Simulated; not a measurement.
# Magnetic state of LaCrGe3 from several starts

A self-consistent run ends on one state, which hangs on the start. Several orders of LaCrGe3 are therefore started and their energies compared.

Method: LDA; plane-wave spin-polarised DFT, collinear, default PAW files, self-consistent single point.

**Measured values to reproduce.**

“Magnetic and structural properties of the intermetallic Ce(1-x)LaxCrGe3 series of compounds” (2021, arxiv:2109.07366) reports for LaCrGe3, hexagonal perovskite, by neutron powder diffraction (arc-melted, annealed polycrystal, 5 K): moment (ordered Cr moment along c) 1.4 ± 0.05 μB.

This is a report of a sequence of runs, with most program output left out.

In doubt: warnings of the run leave room for a lower electronic state (step 4), so energies may not be the lowest and differences between runs may mislead.

## 1. The structure

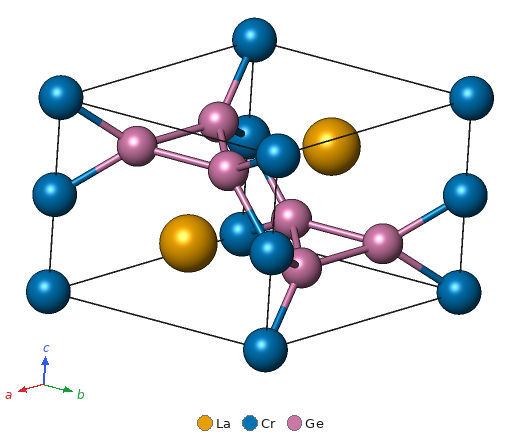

Start, viewed from a free direction; lanthanum orange, chromium blue, germanium pink. Bonds to atoms that aren't drawn are left out. Some periodic images of atoms are drawn too.

## 2. Run 1 (ferro ++)

The first start has every moment pointing the same way.

Input file input.yaml:

```yaml
crystal:
  lattice:
    - [6.2004, 0.0, 0.0]
    - [-3.1002, 5.3697039136, 0.0]
    - [0.0, 0.0, 5.766]
  atoms:
    - { symbol: La, position: [0.3333333333, 0.6666666667, 0.75] }
    - { symbol: La, position: [0.6666666667, 0.3333333333, 0.25] }
    - { symbol: Cr, position: [0.0, 0.0, 0.0], spin: 2.5 }
    - { symbol: Cr, position: [0.0, 0.0, 0.5], spin: 2.5 }
    - { symbol: Ge, position: [0.19335, 0.3867, 0.25] }
    - { symbol: Ge, position: [0.80665, 0.19335, 0.75] }
    - { symbol: Ge, position: [0.6133, 0.80665, 0.25] }
    - { symbol: Ge, position: [0.80665, 0.6133, 0.75] }
    - { symbol: Ge, position: [0.19335, 0.80665, 0.25] }
    - { symbol: Ge, position: [0.3867, 0.19335, 0.75] }
magnetization:
  spin_polarized: true
kpoints:
  mp_grid: { grid: [6, 6, 6] }
hamiltonian:
  xc: lda
scf:
  occupations: { method: fermi_dirac, width: 0.05 }
checkpoint:
  write: ground.run
  compress: false
  write_wavefunctions: false
  write_every: 100000
```

On the command line:

```
$ dft run input.yaml --threads 8 --pin off --max-ram 16384MiB --backend cpu --events-out ev --progress --plain --runs-dir out
```

Wall time 27 s (8 threads of Arm Neoverse N1, shared host); peak memory 1.4 GiB.

Site moment by atom:

| atom | site moment (μB) |
| --- | --- |
| La1 | -0.05 |
| La2 | -0.05 |
| Cr3 | 1.39 |
| Cr4 | 1.39 |
| Ge5 | -0.03 |
| Ge6 | -0.03 |
| Ge7 | -0.03 |
| Ge8 | -0.03 |
| Ge9 | -0.03 |
| Ge10 | -0.03 |

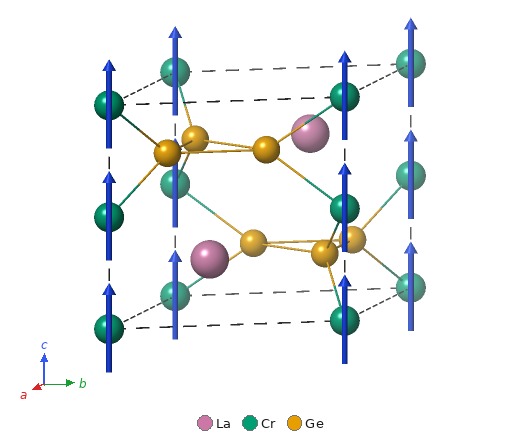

Site moment as arrows, the longest 1.39 μB. Up and down stand for the sign. Arrows give size and sign along the axis of quantisation, drawn up and down the page. Bonds to atoms that aren't drawn are left out. Some periodic images of atoms are drawn too.

The run ends ferromagnetic, with moments up to 1.39 μB.

## 3. Start 2: antiferro +−

Now an order with opposed moments, at the same cutoff and smearing.

input.yaml, as its differences from that of step 2:

```diff
@@ -9,3 +9,3 @@
     - { symbol: Cr, position: [0.0, 0.0, 0.0], spin: 2.5 }
-    - { symbol: Cr, position: [0.0, 0.0, 0.5], spin: 2.5 }
+    - { symbol: Cr, position: [0.0, 0.0, 0.5], spin: -2.5 }
     - { symbol: Ge, position: [0.19335, 0.3867, 0.25] }
```

Run time: 90 s. Hardware: 8 threads; peak memory 1.6 GiB.

Site moment by atom:

| atom | site moment (μB) |
| --- | --- |
| La1 | -0.05 |
| La2 | -0.05 |
| Cr3 | 1.39 |
| Cr4 | 1.39 |
| Ge5 | -0.03 |
| Ge6 | -0.03 |
| Ge7 | -0.03 |
| Ge8 | -0.03 |
| Ge9 | -0.03 |
| Ge10 | -0.03 |

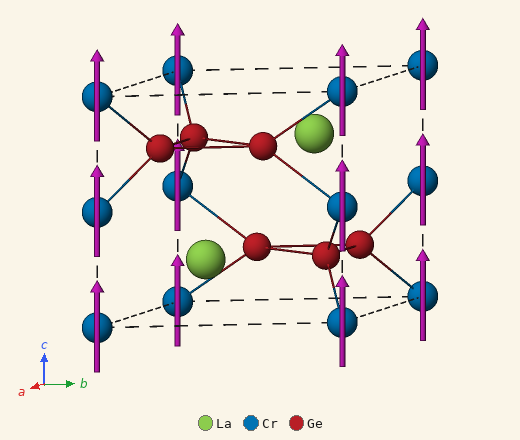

Site moment as arrows, the longest 1.39 μB. Up and down stand for the sign. Arrows give size and sign along the axis of quantisation, drawn up and down the page. Bonds to atoms that aren't drawn are left out. Some periodic images of atoms are drawn too.

The run ends ferromagnetic, with moments up to 1.39 μB; some typed moments turned over.

## 4. Run 3 (antiferro q=(0,1/2,0) +−+−)

Wavevectors q are in fractions of the reciprocal vectors of the first cell as typed.

This order needs a doubled cell of 20 atoms.

Input file input.yaml:

```yaml
crystal:
  lattice:
    - [6.2004, 0.0, 0.0]
    - [-6.2004, 10.7394078272, 0.0]
    - [0.0, 0.0, 5.766]
  atoms:
    - { symbol: La, position: [0.3333333333, 0.3333333334, 0.75] }
    - { symbol: La, position: [0.3333333333, 0.8333333333, 0.75] }
    - { symbol: La, position: [0.6666666667, 0.1666666666, 0.25] }
    - { symbol: La, position: [0.6666666667, 0.6666666666, 0.25] }
    - { symbol: Cr, position: [0.0, 0.0, 0.0], spin: 2.5 }
    - { symbol: Cr, position: [0.0, 0.5, 0.0], spin: -2.5 }
    - { symbol: Cr, position: [0.0, 0.0, 0.5], spin: 2.5 }
    - { symbol: Cr, position: [0.0, 0.5, 0.5], spin: -2.5 }
    - { symbol: Ge, position: [0.19335, 0.19335, 0.25] }
    - { symbol: Ge, position: [0.19335, 0.69335, 0.25] }
    - { symbol: Ge, position: [0.80665, 0.096675, 0.75] }
    - { symbol: Ge, position: [0.80665, 0.596675, 0.75] }
    - { symbol: Ge, position: [0.6133, 0.403325, 0.25] }
    - { symbol: Ge, position: [0.6133, 0.903325, 0.25] }
    - { symbol: Ge, position: [0.80665, 0.30665, 0.75] }
    - { symbol: Ge, position: [0.80665, 0.80665, 0.75] }
    - { symbol: Ge, position: [0.19335, 0.403325, 0.25] }
    - { symbol: Ge, position: [0.19335, 0.903325, 0.25] }
    - { symbol: Ge, position: [0.3867, 0.096675, 0.75] }
    - { symbol: Ge, position: [0.3867, 0.596675, 0.75] }
magnetization:
  spin_polarized: true
kpoints:
  mp_grid: { grid: [6, 3, 6] }
hamiltonian:
  xc: lda
scf:
  occupations: { method: fermi_dirac, width: 0.05 }
checkpoint:
  write: ground.run
  compress: false
  write_wavefunctions: false
  write_every: 100000
```

Wall time 2.3 min (8 threads); peak memory 4.6 GiB; 18 min of CPU time.

Site moment by atom:

| atom | site moment (μB) |
| --- | --- |
| La1 | 0.01 |
| La2 | -0.01 |
| La3 | -0.01 |
| La4 | 0.01 |
| Cr5 | 1.38 |
| Cr6 | -1.38 |
| Cr7 | 1.38 |
| Cr8 | -1.38 |
| Ge9 | -0.02 |
| Ge10 | 0.02 |
| Ge11 | -0.02 |
| Ge12 | 0.02 |
| Ge13 | 0.02 |
| Ge14 | -0.02 |
| Ge15 | 0.02 |
| Ge16 | -0.02 |
| Ge17 | 0.02 |
| Ge18 | -0.02 |
| Ge19 | -0.02 |
| Ge20 | 0.02 |

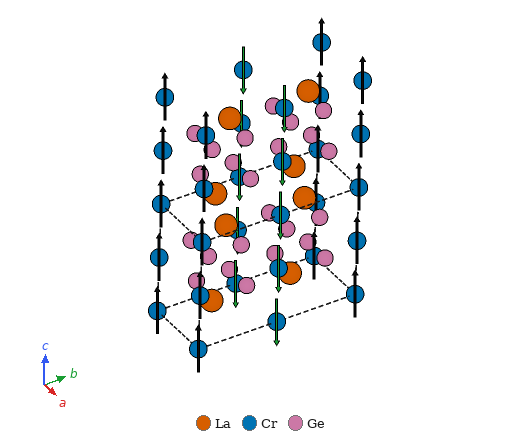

Site moment as arrows, the longest 1.38 μB. Up and down stand for the sign. Arrows give size and sign along the axis of quantisation, drawn up and down the page. The two directions have two colours. 1×1×2 cells are drawn. Some periodic images of atoms are drawn too.

The run ends antiferromagnetic, with moments up to 1.38 μB, 1.14 meV an atom above the first run in free energy.

## 5. Order 4, typed as antiferro q=(0,1/2,0) +−−+

This order needs a doubled cell of 20 atoms.

input.yaml, as its differences from that of step 4:

```diff
@@ -12,4 +12,4 @@
     - { symbol: Cr, position: [0.0, 0.5, 0.0], spin: -2.5 }
-    - { symbol: Cr, position: [0.0, 0.0, 0.5], spin: 2.5 }
-    - { symbol: Cr, position: [0.0, 0.5, 0.5], spin: -2.5 }
+    - { symbol: Cr, position: [0.0, 0.0, 0.5], spin: -2.5 }
+    - { symbol: Cr, position: [0.0, 0.5, 0.5], spin: 2.5 }
     - { symbol: Ge, position: [0.19335, 0.19335, 0.25] }
```

Elapsed: 13 min, on 8 threads; peak memory 12 GiB.

The run was cut off at its time limit.

## 6. Ranking

Lowest of the starts tried; no proof of the ground state; «order kept» is no where a typed moment turned over or fell under 0.15 μB. Ranking, by row:

| typed order | final state | order kept | energy over the lowest (meV an atom) | energy (meV a magnetic atom) | largest moment (μB) | net moment (μB a cell) | atoms |
| --- | --- | --- | --- | --- | --- | --- | --- |
| ferro ++ | ferromagnetic | yes | 0 | 0 | 1.391 | 2.553 | 10 |
| antiferro +- | ferromagnetic | no | 0 | 0 | 1.391 | 2.553 | 10 |
| antiferro q=(0,1/2,0) +-+- | antiferromagnetic | yes | 1.137 | 5.686 | 1.382 | 0 | 20 |

## 7. What came out

| Quantity | Value |
| --- | --- |
| lowest state found | ferromagnetic (typed ferro ++) |
| largest site moment in that state | 1.39 μB |
| net moment a cell in that state | 2.55 μB |
| next state | antiferromagnetic, 5.69 meV a magnetic atom higher |

Of the runs that finished, the ferromagnetic state from the start «ferro ++» lies lowest, with moments up to 1.39 μB, 5.7 meV a magnetic atom below the next, an antiferromagnetic state. 1 of 3 starts lost or turned typed moments, so their energies belong to the state reached, not the one typed. The moments on Cr change by no more than 1 % between the orders, so they keep their size. Not in the ranking, since the run did not finish: «antiferro q=(0,1/2,0) +−−+».

**Limits.** Only free energies at a smearing of 0.05 eV are compared; with states at the Fermi level the differences shift at zero width. Only 2 distinct collinear end states were compared; further patterns, canted and longer-period orders are not in the ranking. Computed site moments are spin alone, inside a sphere; measured ones hold the orbital part as well. The cell is a database entry; whether it is the phase that this substance takes at low temperature was not checked, so the results belong to this structure alone.

Calculation against experiment:

| quantity | measured | LDA |
| --- | --- | --- |
| moment (Cr) (μB) | 1.4 | 1.39 (-0.7 %) |

Measured values from arxiv:2109.07366 (2021).

**Verdict.** The moment is off by -0.7 %. No cell relaxation is part of this session.

[Logs and program files are shortened in this print: banners, set-up blocks, solver, clock and traceback lines can be left out without a mark of their own.]

[Logs are printed without paths, hosts, clocks, repeated set-up lines and the standing remarks that a program may print on its own settings, such as how far it seeks lower states.]

[Hosts, paths, dates, database ids (printed as entryN), source tags and the programs' standing remarks are cut or masked in the printed files.]

[Where a cell is said to come from a database of computed structures, the database is the Materials Project.]
